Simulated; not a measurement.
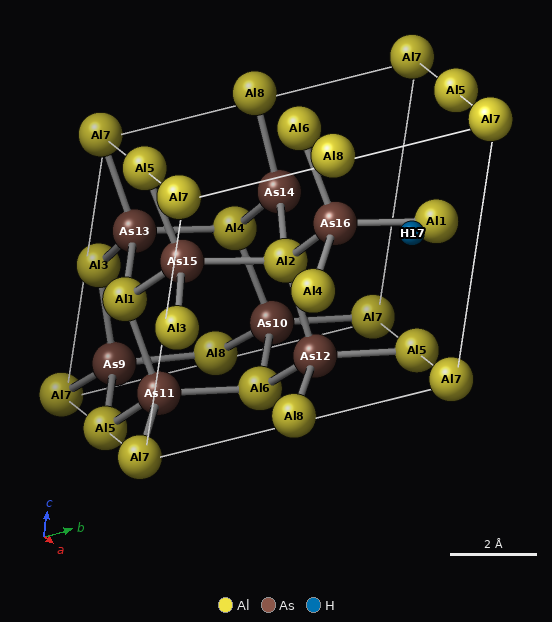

Fig. 1: The structure (ball-and-stick view of the cell of the calculation, seen slightly off an axis; atoms are numbered from 1 in the order of the input). An atom can appear more than once, as a periodic image. Near neighbours in the periodic cell (some may lie outside the picture): Al has 4 As at 2.43 to 2.49 Å; Al has 3 As at 2.39 to 2.44 Å and 1 H at 1.84 Å; As has 4 Al at 2.39 to 2.47 Å; As has 3 Al at 2.46 to 2.49 Å and 1 H at 1.57 Å; H has 1 Al at 1.84 Å and 1 As at 1.57 Å.

**Single-point calculation, with input and output: Al8As8H (charge +1)**

- system: Al8As8H (defect cell, 17 atoms in the cell, total charge +1)
- method: DFT, RPBE, plane waves, PAW, spin-polarised

The structure derives from a Materials Project entry. Figures and captions count atoms from 1; the log counts them from 0 in places.

Output
```
Engine: dft, x86_64-unknown-linux-gnu
Pseudopotentials: kind: paw
Pseudopotential: Al, paw, valence charge 3, recommended cutoff 420 eV (normal), Al.paw
Pseudopotential: As, paw, valence charge 15, recommended cutoff 420 eV (normal), As.paw
Pseudopotential: H, paw, valence charge 1, recommended cutoff 420 eV (normal), H.paw
Functional definition: RPBE
  parameter kappa = 0.804
  parameter beta = 0.06672455060314922
  exchange = rpbe_x(kappa = kappa, mu = beta*pi^2/3)
  correlation = pbe_c(beta = beta)
Crystal: 17 atoms, lattice volume = 365.689 Å³
Basis set: ecut = 420 eV, 7119 PW (Γ), exchange–correlation on 108×108×108 points (8 copies of the dense FFT grid, shifted against one another)
Bands: 89, of which v1, the nominal top of the filled ones, is band 72 counted from 1 (71 counted from 0)
Symmetry: 1 space group operations
Space group: P1 (ITA 1), of the structure as read, at distance tolerance 7.2e-5 Å
k-points: 8
Non-local potential: Al, projectors of the file, l = 0: 2, l = 1: 2, l = 2: 1
Non-local potential: As, projectors of the file, l = 0: 2, l = 1: 2, l = 2: 3, l = 3: 1
Non-local potential: H, projectors of the file, l = 0: 2, l = 1: 1
PAW form: soft (Blöchl's): semilocal exchange-correlation on the pseudo side does not see the compensation charge
PAW frozen core: Al, regenerated for the run's functional, and the local potential with it (the file was generated under x = pbe(κ = 0.804, μ = 0.2195149727645171), c = pbe(β = 0.06672455060314922))
PAW frozen core: As, regenerated for the run's functional, and the local potential with it (the file was generated under x = pbe(κ = 0.804, μ = 0.2195149727645171), c = pbe(β = 0.06672455060314922))
PAW one-centre angular grid: Al, 110 points (default); XC on 64 Gauss nodes
PAW one-centre angular grid: As, 590 points (default); XC on 64 Gauss nodes
PAW one-centre angular grid: H, 110 points (default); XC on 64 Gauss nodes
Initial density: superposition of atomic densities (chi_scale 0.1, normalization cell, long waves kept (reshape's long-wave potential 0.01 eV rms))
Initial wavefunctions: pseudopotential atomic-orbital guess
Functional: x = rpbe, c = pbe(β = 0.06672455060314922)
SCF iter   1: F=—  HF=-43250.515667 eV  |F-HF|=—  |Δ(HF+E_count)|=         —  Δρ=2.20e-2 (↑2.20e-2 ↓2.20e-2)  dr2=1.01e1  dr2_m=0.00e0  M=0.000 μB ∫|m|=0.000 μB  β_m=0.30  ethr=3.10e-3  ⟨swp⟩=6.4  Hψ=2795  notcnv=0  defer=9
preconditioner: auto → Resta (q_TF=auto, 2.336 Å⁻¹)  ε∞=4.0  [insulator: Δε(μ)=1.628 eV  Ē_g=8.897 eV  σ=0.020 eV  W_gap=1.00  n_scr=64 (ndim 8)  ℏωp=15.5 eV  f_vac=0.000  D(μ)=0.00/eV (n_scr^D=0)  ε∞_Penn≈4.0]
spin=Collinear: Resta preconditioning applied to the charge; magnetization (m = ρ↑ − ρ↓) channel mixes plain (no charge-response kernel on spin).
SCF iter   2: F=—  HF=-43249.231953 eV  |F-HF|=—  |Δ(HF+E_count)|=    1.28e0  Δρ=1.62e-2 (↑1.62e-2 ↓1.62e-2)  dr2=5.17e0  dr2_m=0.00e0  M=0.000 μB ∫|m|=0.000 μB  β_m=0.65  ethr=3.10e-3  ⟨swp⟩=2.4  Hψ=892  notcnv=0  defer=71
SCF iter   3: F=—  HF=-43243.418015 eV  |F-HF|=—  |Δ(HF+E_count)|=    5.81e0  Δρ=8.06e-3 (↑7.67e-3 ↓8.06e-3)  dr2=5.67e-1  dr2_m=1.55e-1  M=3.999 μB ∫|m|=4.022 μB  ethr=3.10e-3  ⟨swp⟩=2.4  Hψ=949  notcnv=0  defer=71
Mixer restart at iter 3: flushing history
SCF iter   4: F=—  HF=-43247.780610 eV  |F-HF|=—  |Δ(HF+E_count)|=         —  Δρ=7.92e-3 (↑6.91e-3 ↓7.92e-3)  dr2=1.69e-1  dr2_m=1.53e-1  M=0.000 μB ∫|m|=0.242 μB  β_m=0.65  ethr=3.94e-4  ⟨swp⟩=3.9  Hψ=2791  notcnv=0  defer=131
SCF iter   5: F=—  HF=-43248.026830 eV  |F-HF|=—  |Δ(HF+E_count)|=   2.46e-1  Δρ=3.04e-3 (↑2.71e-3 ↓3.04e-3)  dr2=4.34e-2  dr2_m=1.93e-2  M=0.000 μB ∫|m|=0.131 μB  β_m=0.72  ethr=1.17e-4  ⟨swp⟩=2.8  Hψ=2755  notcnv=0  defer=140
Mixer restart at iter 5: flushing history
SCF iter   6: F=—  HF=-43248.096396 eV  |F-HF|=—  |Δ(HF+E_count)|=         —  Δρ=7.50e-4 (↑7.50e-4 ↓7.50e-4)  dr2=1.37e-2  dr2_m=0.00e0  M=0.000 μB ∫|m|=0.000 μB  β_m=0.72  ethr=3.01e-5  ⟨swp⟩=5.1  Hψ=2056  notcnv=0  defer=72
SCF iter   7: F=—  HF=-43248.104022 eV  |F-HF|=—  |Δ(HF+E_count)|=   7.63e-3  Δρ=4.29e-4 (↑4.29e-4 ↓4.29e-4)  dr2=4.11e-3  dr2_m=0.00e0  M=0.000 μB ∫|m|=0.000 μB  β_m=0.74  ethr=9.53e-6  ⟨swp⟩=2.0  Hψ=1460  notcnv=0  defer=76
SCF iter   8: F=—  HF=-43248.108132 eV  |F-HF|=—  |Δ(HF+E_count)|=   4.11e-3  Δρ=2.45e-4 (↑2.45e-4 ↓2.45e-4)  dr2=1.66e-3  dr2_m=0.00e0  M=0.000 μB ∫|m|=0.000 μB  β_m=0.83  ethr=2.85e-6  ⟨swp⟩=2.0  Hψ=1258  notcnv=0  defer=76
SCF iter   9: F=—  HF=-43248.111341 eV  |F-HF|=—  |Δ(HF+E_count)|=   3.21e-3  Δρ=4.13e-5 (↑4.13e-5 ↓4.13e-5)  dr2=2.34e-5  dr2_m=0.00e0  M=0.000 μB ∫|m|=0.000 μB  β_m=0.92  ethr=1.15e-6  ⟨swp⟩=3.0  Hψ=1272  notcnv=0  defer=76
SCF iter  10: F=—  HF=-43248.111455 eV  |F-HF|=—  |Δ(HF+E_count)|=   1.14e-4  Δρ=5.64e-6 (↑5.64e-6 ↓5.64e-6)  dr2=6.59e-7  dr2_m=0.00e0  M=0.000 μB ∫|m|=0.000 μB  β_m=0.95  ethr=1.62e-8  ⟨swp⟩=2.0  Hψ=892  notcnv=0  defer=76
SCF iter  11: F=—  HF=-43248.111456 eV  |F-HF|=—  |Δ(HF+E_count)|=   9.59e-7  Δρ=2.10e-6 (↑2.10e-6 ↓2.10e-6)  dr2=1.18e-7  dr2_m=0.00e0  M=0.000 μB ∫|m|=0.000 μB  β_m=0.86  ethr=4.58e-10  ⟨swp⟩=2.0  Hψ=1212  notcnv=0  defer=76
iter 12 met the thresholds in force, and the SCF goes on: an eigenvalue changes by 0.67 meV, over its tolerance of 0.50 meV (output.eigenvalues, Limitations)
SCF iter  12: F=-43248.111456 eV  HF=-43248.111456 eV  |F-HF|=6.69e-8  |Δ(HF+E_count)|=   1.47e-7  Δρ=1.07e-6 (↑1.07e-6 ↓1.07e-6)  dr2=3.15e-8  dr2_m=0.00e0  M=0.000 μB ∫|m|=0.000 μB  β_m=0.91  ethr=6.94e-11  ⟨swp⟩=14.1  Hψ=3915  notcnv=0
SCF iter  13: F=-43248.111456 eV  HF=-43248.111456 eV  |F-HF|=9.49e-9  |Δ(HF+E_count)|=   8.65e-8  Δρ=4.19e-7 (↑4.19e-7 ↓4.19e-7)  dr2=4.54e-9  dr2_m=0.00e0  M=0.000 μB ∫|m|=0.000 μB  ethr=2.19e-11  ⟨swp⟩=1.2  Hψ=2002  notcnv=0
SCF 1 converged in 13 iterations: F = -43248.111456 eV  dr2 = 4.54e-9
  greatest PAW one-centre occupation: 0.999 electrons in one spin orbital (limit 2), on the As atom at site 13 (counted from 0), in its partial waves of l = 2
```

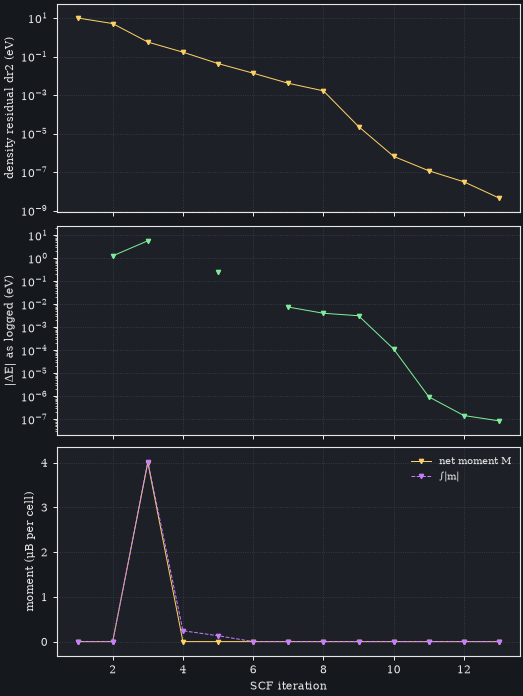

Fig. 2: Convergence of the self-consistent field: density residual dr2, size of the energy change and magnetic moment against the SCF iteration. The residual falls at every step. The net moment starts and ends at 0.0 μB per cell, with excursions between 0.0 and 4.0 on the way, and ∫|m| falls to zero.

```
SCF converged after 13 iterations
an eigenvalue changed by more than its tolerance at an iteration that met the thresholds in force, so the SCF went on 1 time: the last check found none over its tolerance
Magnetization: 0.0000 μB (72.0000 up, 72.0000 down)
Absolute magnetization: 0.0000 μB (∫|ρ↑−ρ↓|)
Spin contamination: 0.0000 ħ² per cell (⟨S²⟩ above its minimum at these occupations)
Per-site moments (μB) at R_I (Å): [(0.0, 1.0013640756237456), (0.0, 1.0026116294706087), (0.0, 0.7592584998145278), (0.0, 1.0051436234993723), (0.0, 1.0013224086911765), (0.0, 1.0051713155080022), (0.0, 1.0003836656211746), (0.0, 1.0052467547882502), (0.0, 0.9864465240253832), (0.0, 1.0051436234993723), (0.0, 1.0003836656211746), (0.0, 1.0028180978390508), (0.0, 0.9868617809386353), (0.0, 0.6469966798411274), (0.0, 1.0052783401247942), (0.0, 1.0026116294706087), (0.0, 0.6469966798411274)]
Free energy (F): -43248.111456 eV
Harris-Foulkes:  -43248.111456 eV  (|F-HF|=9.49e-9)
Internal energy: -43248.111456 eV  (E = F + TS)
E sigma→0 (E₀):  -43248.111456 eV
Fermi energy:    6.910317 eV
--- Per-component energies (eV) ---
  E_band       = -2120.905692
  E_kinetic    = 1020.707579
  E_local      = -16987.840234  (includes V_loc(G=0)·N_el)
  E_nonlocal   = -5292.859463
  E_hartree    = 9085.232634
  E_xc         = -955.400643
  E_vxc        = -867.024891  (∫ρ·V_xc dr)
  E_paw        = -18491.132519  (= ΣΔE_a)
  E_vpaw       = 1835.646236  (= ΣTr[D̂ρ^β])
  E_aug_tail   = -0.001195  (compensation charges beyond the density's cutoff)
  E_ewald      = -11624.806283
  E_core_change = -2.011332  (= ΣΔE_core)
  E_smearing   = -0.000000  (= −TS)
  E_closure    = 0.000000  (closes the sum)
  E_deformation_potential = 12.922191  (in the stress; not in F)
  Σ components = -43248.111456   (vs F -43248.111456, Δ=0.00e0)
--- Forces (eV/Å), atoms counted from 1 ---
  atom   1  Al     0.00227634     0.00560649    -0.00333520
  atom   2  Al     0.00296346     0.01080597     0.00335553
  atom   3  Al    -0.01359064    -0.07348377    -0.01644071
  atom   4  Al    -0.01340314    -0.01254464     0.00819763
  atom   5  Al    -0.00509936     0.00347859     0.00187516
  atom   6  Al     0.00054228     0.00198259     0.00104887
  atom   7  Al    -0.00077773    -0.00222782    -0.00016039
  atom   8  Al     0.00936959    -0.01501116    -0.01475352
  atom   9  As    -0.01202011    -0.01217912    -0.00883956
  atom  10  As    -0.00049724     0.01446133     0.00057928
  atom  11  As     0.00130657     0.00092623     0.00149664
  atom  12  As     0.00185933    -0.00853223     0.00418649
  atom  13  As    -0.00904977    -0.01145292    -0.01265537
  atom  14  As     0.04710653     0.03542471     0.04584908
  atom  15  As     0.00557592    -0.00504143     0.00501831
  atom  16  As     0.00477592    -0.01111789     0.00076659
  atom  17  H     -0.02133547     0.07889933    -0.01618688
  max |Σ_I F_I| component: 5.74e-6 eV/Å
--- Band table (eV; the first three rows and the last of 16) ---
  k-point 0 ↑: bands = ["-28.7020", "-28.6353", "-28.6262", "-28.4831", "-28.4807", "-27.8970", "-27.8877", "-27.8776", "-27.8688", "-27.8664", "-27.8613", "-27.8595", "-27.8484", "-27.8468", "-27.8462", "-27.8445", "-27.8362", "-27.8347", "-27.8291", "-27.8277", "-27.7620", "-27.7607", "-27.7551", "-27.7542", "-27.7524", "-27.7514", "-27.7467", "-27.7459", "-27.7429", "-27.7420", "-27.7376", "-27.7332", "-27.7296", "-27.7256", "-27.7193", "-27.7008", "-27.6977", "-27.6957", "-27.6889", "-27.6853", "-5.5552", "-4.5307", "-3.9555", "-3.9504", "-3.9236", "-3.5227", "-3.3892", "-3.3746", "-0.0807", "0.7351", "1.0116", "1.0132", "1.0523", "1.0725", "1.1104", "3.2498", "4.1667", "4.2305", "4.3657", "4.3659", "4.3966", "5.0733", "5.4440", "5.4540", "5.5510", "5.5839", "5.6919", "5.7079", "5.7214", "6.3048", "6.3670", "6.3908", "7.4299", "7.7525", "8.1928", "8.1981", "8.5750", "8.6582", "8.6907", "8.6916", "8.7833", "8.8802", "9.0527", "10.2978", "10.7452", "10.8375", "10.9865", "11.0398", "11.1001"]
  k-point 1 ↑: bands = ["-28.7020", "-28.6353", "-28.6262", "-28.4831", "-28.4807", "-27.8970", "-27.8877", "-27.8776", "-27.8688", "-27.8664", "-27.8612", "-27.8596", "-27.8484", "-27.8468", "-27.8462", "-27.8446", "-27.8362", "-27.8347", "-27.8291", "-27.8277", "-27.7618", "-27.7609", "-27.7550", "-27.7542", "-27.7523", "-27.7515", "-27.7467", "-27.7459", "-27.7429", "-27.7420", "-27.7376", "-27.7333", "-27.7296", "-27.7256", "-27.7193", "-27.7008", "-27.6977", "-27.6957", "-27.6889", "-27.6853", "-5.2371", "-4.7445", "-4.2314", "-3.7599", "-3.7490", "-3.7016", "-3.6463", "-3.6378", "0.1973", "1.3128", "1.4044", "1.4950", "1.4982", "1.5466", "2.9199", "3.0603", "3.3169", "3.7216", "3.7427", "3.7687", "3.7996", "3.8345", "4.1307", "4.7535", "4.8358", "4.8897", "4.9111", "4.9545", "5.6915", "5.8383", "5.9669", "6.0024", "8.0494", "8.6783", "9.0682", "9.1239", "9.1357", "9.2062", "9.2208", "9.3340", "10.9029", "11.1685", "11.3351", "11.4052", "11.4251", "11.5000", "11.6041", "11.7289", "11.8109"]
  k-point 2 ↑: bands = ["-28.7020", "-28.6353", "-28.6262", "-28.4831", "-28.4807", "-27.8970", "-27.8877", "-27.8776", "-27.8688", "-27.8664", "-27.8613", "-27.8595", "-27.8484", "-27.8468", "-27.8462", "-27.8445", "-27.8362", "-27.8347", "-27.8291", "-27.8277", "-27.7620", "-27.7607", "-27.7551", "-27.7541", "-27.7524", "-27.7514", "-27.7467", "-27.7459", "-27.7429", "-27.7420", "-27.7376", "-27.7332", "-27.7295", "-27.7256", "-27.7193", "-27.7008", "-27.6977", "-27.6957", "-27.6889", "-27.6853", "-5.1820", "-4.8179", "-4.2268", "-3.7705", "-3.7532", "-3.6931", "-3.6548", "-3.6413", "0.7264", "1.3013", "1.4093", "1.4387", "1.5101", "1.5356", "1.7851", "3.1126", "3.2797", "3.7774", "3.7808", "3.8013", "3.8714", "3.8890", "4.6185", "4.6302", "4.8556", "4.8620", "4.9036", "4.9844", "5.8837", "5.9041", "5.9102", "5.9674", "8.4270", "8.8751", "9.0403", "9.0718", "9.1443", "9.2015", "9.2384", "9.3233", "10.3074", "10.8514", "11.3228", "11.3254", "11.3375", "11.3980", "11.5927", "11.7711", "11.8423"]
  k-point 7 ↓: bands = ["-28.7020", "-28.6353", "-28.6262", "-28.4831", "-28.4807", "-27.8970", "-27.8877", "-27.8776", "-27.8688", "-27.8664", "-27.8612", "-27.8596", "-27.8484", "-27.8468", "-27.8462", "-27.8446", "-27.8362", "-27.8347", "-27.8291", "-27.8277", "-27.7618", "-27.7609", "-27.7551", "-27.7541", "-27.7523", "-27.7515", "-27.7467", "-27.7459", "-27.7429", "-27.7420", "-27.7376", "-27.7333", "-27.7296", "-27.7256", "-27.7193", "-27.7008", "-27.6977", "-27.6957", "-27.6889", "-27.6853", "-5.2370", "-4.7443", "-4.2321", "-3.7599", "-3.7486", "-3.7004", "-3.6477", "-3.6377", "0.2001", "1.3126", "1.4014", "1.4968", "1.4988", "1.5459", "2.9113", "3.0614", "3.3163", "3.7196", "3.7502", "3.7698", "3.7998", "3.8359", "4.1281", "4.7550", "4.8340", "4.8903", "4.9111", "4.9543", "5.6913", "5.8388", "5.9673", "6.0020", "8.0667", "8.6807", "9.0688", "9.1207", "9.1332", "9.2044", "9.2216", "9.3244", "10.8861", "11.1621", "11.3387", "11.4039", "11.4257", "11.4982", "11.6120", "11.7258", "11.8139"]
```

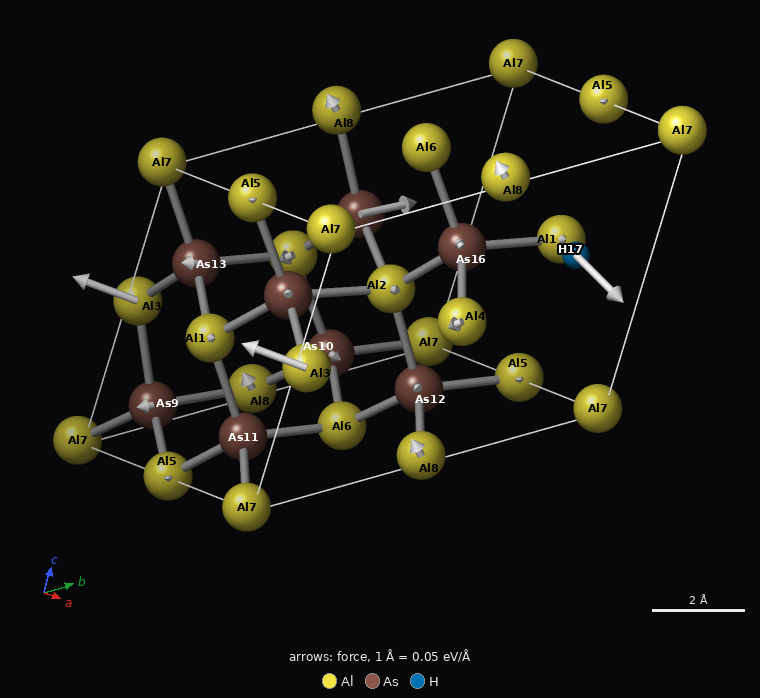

Fig. 3: Forces on the atoms as white arrows (ball-and-stick view of the cell of the calculation, seen slightly off an axis; atoms are numbered from 1 in the order of the input); the smallest are left out. The largest act on H17 (0.08 eV/Å); Al3 (0.08 eV/Å); As14 (0.07 eV/Å). The geometry is not a stationary point of this energy.

This output came from the following input.

Input file
```yaml
crystal:
  lattice:
    - [0.0, 5.675801601, -5.675801601]
    - [5.675801601, 5.675801601, 0.0]
    - [5.675801601, 0.0, -5.675801601]
  atoms:
    - { symbol: Al, position: [0.4937601609, 0.0026830056, 0.5000733809] }
    - { symbol: Al, position: [0.4941646907, 0.5187440126, 0.4939403318] }
    - { symbol: Al, position: [-0.0304719947, 0.0514068992, 0.489699281] }
    - { symbol: Al, position: [-0.0150349663, 0.4823531985, 0.5066760426] }
    - { symbol: Al, position: [0.4942288406, 0.0021810596, 0.0039403527] }
    - { symbol: Al, position: [0.4872857103, 0.4999769223, 0.0066732795] }
    - { symbol: Al, position: [-0.0175485577, -0.0114808082, 0.0145110693] }
    - { symbol: Al, position: [-0.0144599649, 0.4810726134, 0.0267408512] }
    - { symbol: As, position: [0.1204900304, 0.1082711068, 0.1309332366] }
    - { symbol: As, position: [0.1139628552, 0.6156402533, 0.1352113436] }
    - { symbol: As, position: [0.6128250312, 0.1281721283, 0.1297023047] }
    - { symbol: As, position: [0.6145249661, 0.6298138717, 0.1234143559] }
    - { symbol: As, position: [0.11998813, 0.109526427, 0.6402619584] }
    - { symbol: As, position: [0.1213679888, 0.5727510342, 0.6532601795] }
    - { symbol: As, position: [0.5992035204, 0.1431424286, 0.6290557536] }
    - { symbol: As, position: [0.6140496807, 0.6304234322, 0.6328432101] }
    - { symbol: H, position: [0.9565341333, 0.7912543755, 0.6288941931] }
total_charge: 1
basis:
  xc_grid: 2
kpoints:
  mp_grid: { grid: [2, 2, 2], shift: [0.0, 0.0, 0.0] }
hamiltonian:
  xc: rpbe
scf:
  occupations: { method: gaussian, width: 0.02 }
  lower_state_search: "off"
output:
  forces: true
  eigenvalues: true
magnetization:
  spin_polarized: true
```

Command:
```bash
dft run input.yaml --threads 4 --pin off --max-ram 10240MiB --backend cpu --events-out ev --progress --plain --runs-dir out
```

Results in brief

```csv
quantity,value
outcome,converged
electrons treated,144
free energy,−43248.1115 eV
Fermi energy,6.910 eV
gap on the k-point mesh,1.04 eV
net moment of the cell,0.00 μB
integrated absolute moment,0.00 μB
largest force (length of the vector),0.083 eV/Å
hardware,"4 threads of AMD EPYC (Zen 5), 64 GiB of memory available, shared host"
wall time,2.8 s (CPU time 10 s)
peak memory,1.3 GiB
```

Notes

Settings chosen away from the usual ones: hamiltonian.xc set to rpbe (from pbesol); scf.lower_state_search set to off; magnetization set to {"spin_polarized": true}; basis.ecutwfc removed. The program warns: spin is on but no starting moments are given. The cell is charged and computed with a neutralising background, so its energy and pressure depend on the cell and aren't those of a real crystal.
